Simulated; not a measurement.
## Single-point calculation of SnSb

SnSb (Fm-3m, 2 atoms in the cell), computed with DFT, PBE, dispersion d3bj, plane waves, PAW, no spin polarisation.

The structure derives from an entry of the Crystallography Open Database. Figures and captions count atoms from 1; the log counts them from 0 in places.

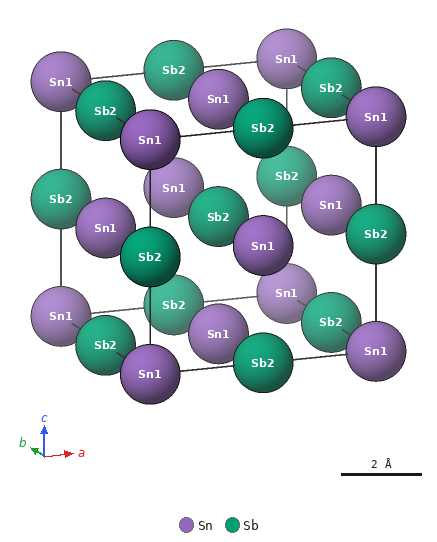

Fig. 1: The structure (spheres-only view of the cell 4 times as large as that of the calculation, set on its symmetry axes, seen slightly off an axis; atoms are numbered from 1 in the order of the input). An atom can appear more than once, as a periodic image.

Input file
```yaml
crystal:
  lattice:
    - [0.0, 3.0650000133, 3.0650000133]
    - [3.0650000133, 0.0, 3.0650000133]
    - [3.0650000133, 3.0650000133, 0.0]
  atoms:
    - { symbol: Sn, position: [0.0, 0.0, 0.0] }
    - { symbol: Sb, position: [0.5, 0.5, 0.5] }
basis:
  ecutwfc: 420
  ecutrho_ratio: 4
kpoints:
  mp_grid: { grid: [6, 6, 6] }
hamiltonian:
  xc: pbe
  dispersion: d3bj
scf:
  occupations: { method: gaussian, width: 0.05 }
output:
  forces: true
  stress: true
  write_density: true
  write_potential: true
  elf: true
  volumetric_format: npy
```

Machine: 4 threads of Arm Neoverse V2, 24 GiB of memory available, shared host.

Command:
```bash
dft run input.yaml --threads 4 --pin off --max-ram 8192MiB --backend cpu --events-out ev --progress --plain --runs-dir out
```

Output
```
Engine: dft, aarch64-unknown-linux-gnu
Pseudopotentials: kind: paw
Pseudopotential: Sn, paw, valence charge 14, recommended cutoff 420 eV (normal), Sn.paw
Pseudopotential: Sb, paw, valence charge 15, recommended cutoff 420 eV (normal), Sb.paw
Functional definition: PBE
  parameter kappa = 0.804
  parameter beta = 0.06672455060314922
  exchange = pbe_x(kappa = kappa, mu = beta*pi^2/3)
  correlation = pbe_c(beta = beta)
Crystal: 2 atoms, lattice volume = 57.587 Å³
Basis set: ecut = 420 eV, 1139 PW (Γ), exchange–correlation on 60×60×60 points (8 copies of the dense FFT grid, shifted against one another)
Bands: 19, of which v1, the nominal top of the filled ones, is band 15 counted from 1 (14 counted from 0)
Symmetry: 48 space group operations
Space group: Fm-3m (ITA 225), of the structure as read, at distance tolerance 3.9e-5 Å
k-points: 16 of 216
Non-local potential: Sn, projectors of the file, l = 0: 2, l = 1: 2, l = 2: 2, l = 3: 2
Non-local potential: Sb, projectors of the file, l = 0: 2, l = 1: 2, l = 2: 2, l = 3: 2
PAW form: soft (Blöchl's): semilocal exchange-correlation on the pseudo side does not see the compensation charge
PAW one-centre angular grid: Sn, 590 points (default); XC on 64 Gauss nodes
PAW one-centre angular grid: Sb, 590 points (default); XC on 64 Gauss nodes
Initial density: superposition of atomic densities (neutral atoms: chi_scale 0, normalization atom), corrected by the library's trained network
Initial wavefunctions: pseudopotential atomic-orbital guess
Functional: x = pbe(κ = 0.804, μ = 0.2195149727645171), c = pbe(β = 0.06672455060314922)
SCF iter   1: F=—  HF=-12509.546847 eV  |F-HF|=—  |Δ(HF+E_count)|=         —  Δρ=1.19e-3  dr2=1.07e-3  ethr=1.77e-3  ⟨swp⟩=6.8  Hψ=1600  notcnv=0
preconditioner: auto → none  [insulator: Δε(μ)=0.252 eV  Ē_g=17.621 eV  σ=0.050 eV  W_gap=0.55  n_scr=14 (ndim 8)  ℏωp=21.3 eV  f_vac=0.000  D(μ)=2.90/eV (n_scr^D=26)  ε∞_Penn≈2.5]
SCF iter   2: F=—  HF=-12509.545493 eV  |F-HF|=—  |Δ(HF+E_count)|=   1.35e-3  Δρ=6.16e-4  dr2=3.74e-4  ethr=3.68e-6  ⟨swp⟩=2.1  Hψ=661  notcnv=0
SCF iter   3: F=—  HF=-12509.545466 eV  |F-HF|=—  |Δ(HF+E_count)|=   2.71e-5  Δρ=4.42e-4  dr2=8.05e-5  ethr=1.29e-6  ⟨swp⟩=2.0  Hψ=529  notcnv=0
SCF iter   4: F=—  HF=-12509.545420 eV  |F-HF|=—  |Δ(HF+E_count)|=   4.64e-5  Δρ=1.43e-4  dr2=9.16e-6  ethr=2.78e-7  ⟨swp⟩=2.0  Hψ=473  notcnv=0
iter 5 did not close the SCF: its close was put off for the readings that it lacked (scf_convergence_deferred on its scf_iter line)
SCF iter   5: F=-12509.545415 eV  HF=-12509.545415 eV  |F-HF|=5.00e-8  |Δ(HF+E_count)|=   4.69e-6  Δρ=1.29e-5  dr2=8.55e-8  ethr=3.16e-8  ⟨swp⟩=2.0  Hψ=529  notcnv=0
SCF iter   6: F=-12509.545415 eV  HF=-12509.545415 eV  |F-HF|=5.26e-8  |Δ(HF+E_count)|=   2.37e-8  Δρ=9.99e-6  dr2=4.47e-8  ethr=2.95e-10  ⟨swp⟩=7.8  Hψ=1890  notcnv=0
SCF 1 converged in 6 iterations: F = -12509.545415 eV  dr2 = 4.47e-8
  greatest PAW one-centre occupation: 0.996 electrons in one spin orbital (limit 2), on the Sb atom at site 1 (counted from 0), in its partial waves of l = 2
```

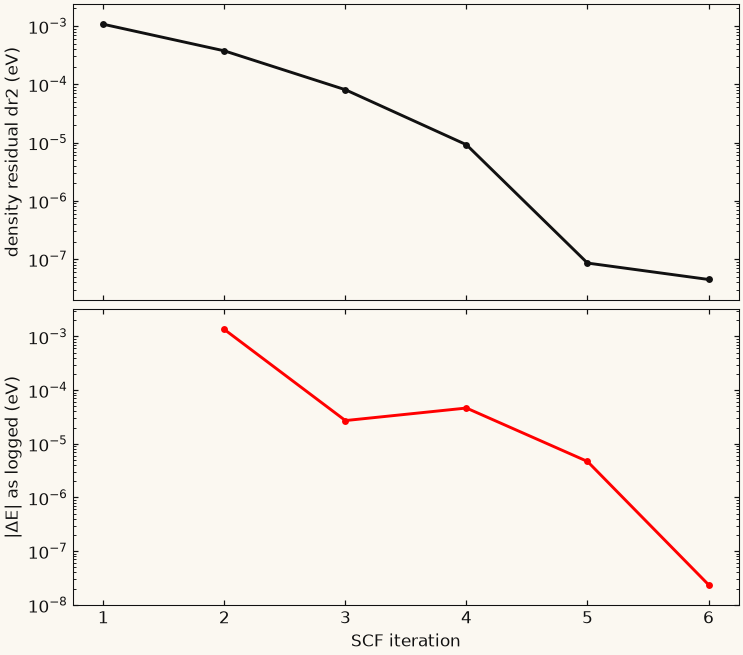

Fig. 2: Convergence of the self-consistent field: density residual dr2 and size of the energy change against the SCF iteration. The residual falls at every step.

```
SCF converged after 6 iterations
Free energy (F): -12509.545415 eV
Harris-Foulkes:  -12509.545415 eV  (|F-HF|=5.26e-8)
Internal energy: -12509.541738 eV  (E = F + TS)
E sigma→0 (E₀):  -12509.543577 eV
Entropy (-TS):   -0.003677 eV (-1.838 meV/atom)
Fermi energy:    9.901098 eV
--- Per-component energies (eV) ---
  E_band       = -253.394255
  E_kinetic    = 393.580522
  E_local      = -2455.021901  (includes V_loc(G=0)·N_el)
  E_nonlocal   = 330.207914
  E_hartree    = 1260.241699
  E_xc         = -521.025112
  E_vxc        = -192.351178  (∫ρ·V_xc dr)
  E_paw        = -8712.005470  (= ΣΔE_a)
  E_vpaw       = -850.307515  (= ΣTr[D̂ρ^β])
  E_aug_tail   = -0.000002  (compensation charges beyond the density's cutoff)
  E_ewald      = -2804.659511
  E_disp       = -0.859876  (pairwise vdW)
  E_smearing   = -0.003677  (= −TS)
  E_closure    = -0.000000  (closes the sum)
  Σ components = -12509.545415   (vs F -12509.545415, Δ=0.00e0)
--- Forces (eV/Å), atoms counted from 1 ---
  atom   1  Sn    -0.00000000     0.00000000     0.00000000
  atom   2  Sb     0.00000000    -0.00000000    -0.00000000
  max |Σ_I F_I| component: 6.90e-29 eV/Å
--- Stress (GPa, compression-positive) ---
       -0.958693       0.000000       0.000000
        0.000000      -0.958693      -0.000000
        0.000000       0.000000      -0.958693
  P = ⅓ Tr σ = -0.9587 GPa (-9.587 kbar)
--- Band table (eV; the first three rows and the last of 16) ---
  k-point 0: bands = ["-18.7515", "-18.7515", "-18.7402", "-18.7402", "-18.7402", "-11.3398", "-11.3398", "-11.3303", "-11.3303", "-11.3303", "-1.6492", "7.6750", "9.2845", "9.2845", "9.2845", "14.6504", "14.6504", "14.6504", "15.5084"]
  k-point 1: bands = ["-18.7509", "-18.7509", "-18.7398", "-18.7394", "-18.7394", "-11.3429", "-11.3429", "-11.3300", "-11.3284", "-11.3284", "-1.3377", "5.8845", "9.3338", "9.3338", "10.3934", "13.4187", "13.4187", "13.6966", "15.4486"]
  k-point 2: bands = ["-18.7498", "-18.7498", "-18.7390", "-18.7376", "-18.7376", "-11.3496", "-11.3496", "-11.3296", "-11.3240", "-11.3240", "-0.4366", "3.5302", "9.5726", "9.5726", "11.0185", "11.8202", "11.8202", "12.4124", "16.9812"]
  k-point 15: bands = ["-18.7521", "-18.7486", "-18.7401", "-18.7362", "-18.7344", "-11.3628", "-11.3409", "-11.3311", "-11.3212", "-11.3157", "1.1614", "3.4174", "5.3488", "6.4036", "9.4832", "13.6087", "14.2021", "17.3801", "17.5305"]
```

File rho_z.tsv
```
# z_ang	rho[e/angstrom^3]
# format = dft-planar-average/11
# lattice	0.000000000	3.065000013	3.065000013
# lattice	3.065000013	0.000000000	3.065000013
# lattice	3.065000013	3.065000013	0.000000000
# sites	2
# site	50	0.000000000	0.000000000	0.000000000
# site	51	3.065000013	3.065000013	3.065000013
0.000000	8.312214e-1
0.144485	7.897827e-1
0.288971	6.816123e-1
0.433456	5.447795e-1
0.577942	4.174587e-1
0.722427	3.220992e-1
0.866913	2.636237e-1
1.011398	2.368346e-1
1.155884	2.353003e-1
1.300369	2.581280e-1
1.444855	3.132154e-1
1.589340	4.135810e-1
1.733826	5.633345e-1
1.878311	7.392473e-1
2.022797	8.867648e-1
2.167282	9.449360e-1
2.311768	8.867648e-1
2.456253	7.392473e-1
2.600739	5.633345e-1
2.745224	4.135810e-1
2.889710	3.132154e-1
3.034195	2.581280e-1
3.178681	2.353003e-1
3.323166	2.368346e-1
3.467652	2.636237e-1
3.612137	3.220992e-1
3.756623	4.174587e-1
3.901108	5.447795e-1
4.045594	6.816123e-1
4.190079	7.897827e-1
```

File v_z.tsv
```
# z_ang	v_es[eV]	v_tot[eV]
# format = dft-planar-average/11
# xc	pbe
# density_cutoff_ev	1680
# datasets	Sn=:simpson_from_first_knot:soft	Sb=:simpson_from_first_knot:soft
# lattice	0.000000000	3.065000013	3.065000013
# lattice	3.065000013	0.000000000	3.065000013
# lattice	3.065000013	3.065000013	0.000000000
# sites	2
# site	50	0.000000000	0.000000000	0.000000000
# site	51	3.065000013	3.065000013	3.065000013
0.000000	9.768889e0	-1.291039e0
0.144485	9.584759e0	-1.394934e0
0.288971	9.093058e0	-1.660345e0
0.433456	8.453126e0	-1.969979e0
0.577942	7.860966e0	-2.188961e0
0.722427	7.464346e0	-2.237450e0
0.866913	7.278670e0	-2.165646e0
1.011398	7.211843e0	-2.108090e0
1.155884	7.136957e0	-2.189430e0
1.300369	6.942549e0	-2.491178e0
1.444855	6.611770e0	-3.000874e0
1.589340	6.250745e0	-3.577980e0
1.733826	5.948606e0	-4.088402e0
1.878311	5.727347e0	-4.473538e0
2.022797	5.594717e0	-4.707816e0
2.167282	5.550292e0	-4.786347e0
2.311768	5.594717e0	-4.707816e0
2.456253	5.727347e0	-4.473538e0
2.600739	5.948606e0	-4.088402e0
2.745224	6.250745e0	-3.577980e0
2.889710	6.611770e0	-3.000874e0
3.034195	6.942549e0	-2.491178e0
3.178681	7.136957e0	-2.189430e0
3.323166	7.211843e0	-2.108090e0
3.467652	7.278670e0	-2.165646e0
3.612137	7.464346e0	-2.237450e0
3.756623	7.860966e0	-2.188961e0
3.901108	8.453126e0	-1.969979e0
4.045594	9.093058e0	-1.660345e0
4.190079	9.584759e0	-1.394934e0
```

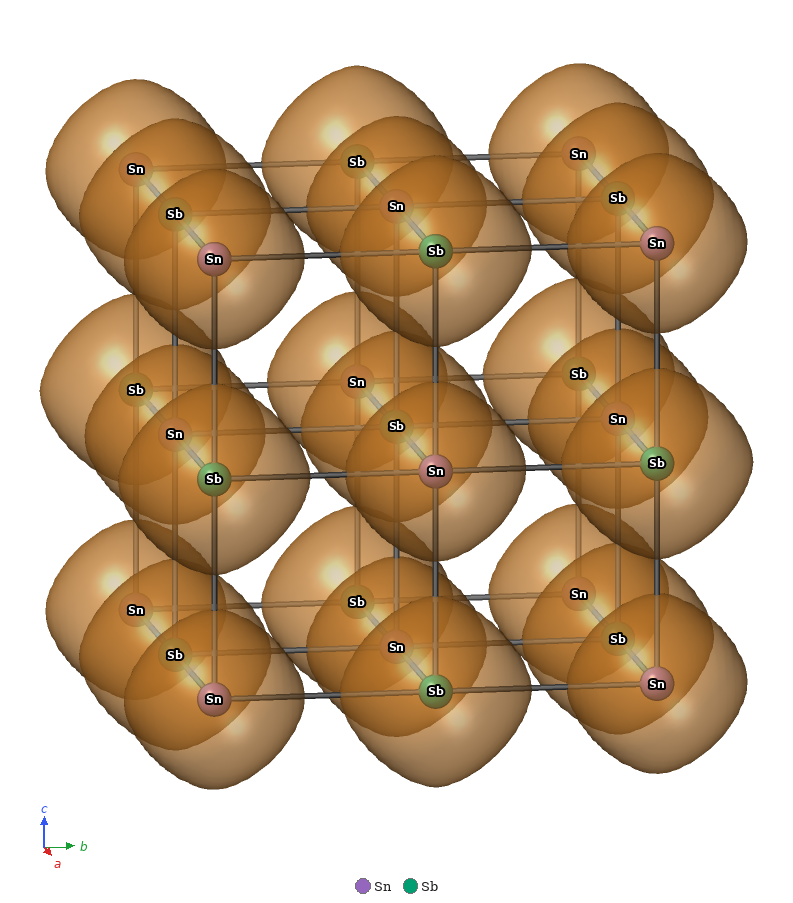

Fig. 3: Isosurface of the valence pseudo-density at 0.3 e/Å³ (orange), seen slightly off an axis. Sticks mark near contacts. The outline is the cell set on symmetry axes. At this value the density breaks into separate islands; it holds about 80 % of the electrons treated as valence (semicore included). It is pinched off along the Sn–Sb (3.07 Å) contacts. On the grid the lowest density along these lines, outside the cores, is 0.25 e/Å³ (Sn–Sb, 3.07 Å). The fields are those of the smooth PAW valence density.

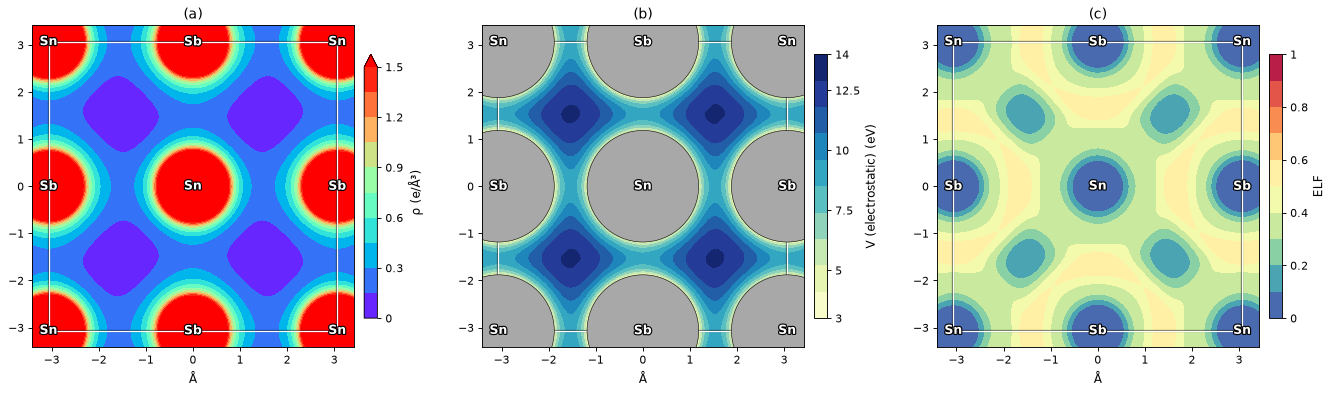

Fig. 4: (a) valence charge density (pseudo); (b) electrostatic potential (local pseudopotential plus Hartree) felt by an electron; (c) electron localisation function on the (100) plane of the conventional cell. Grey discs, where drawn, cover atomic cores. The section cuts through Sn and Sb sites. Away from the nuclei the density in this plane falls to 0.07 e/Å³ at its lowest. Outside the cores the potential energy rises away from the atoms and is highest about 2.1 Å from the nearest atoms; outside the discs it spans about 9 eV, and its zero is arbitrary.

Summary

- outcome: converged
- space group (tolerance 0.01 Å): Fm-3m (225)
- electrons treated: 29
- free energy: −12509.5454 eV
- Fermi energy: 9.901 eV
- pressure: −0.96 GPa
- largest force (length of the vector): under 0.001 eV/Å
- peak memory: 0.34 GiB

Notes

Settings chosen away from the usual ones: hamiltonian.dispersion = "d3bj".

Time and hardware: the run behind this (2 atoms in its input) took 0.5 s on 4 threads of Arm Neoverse V2. The machine was shared, and the program was a development build.
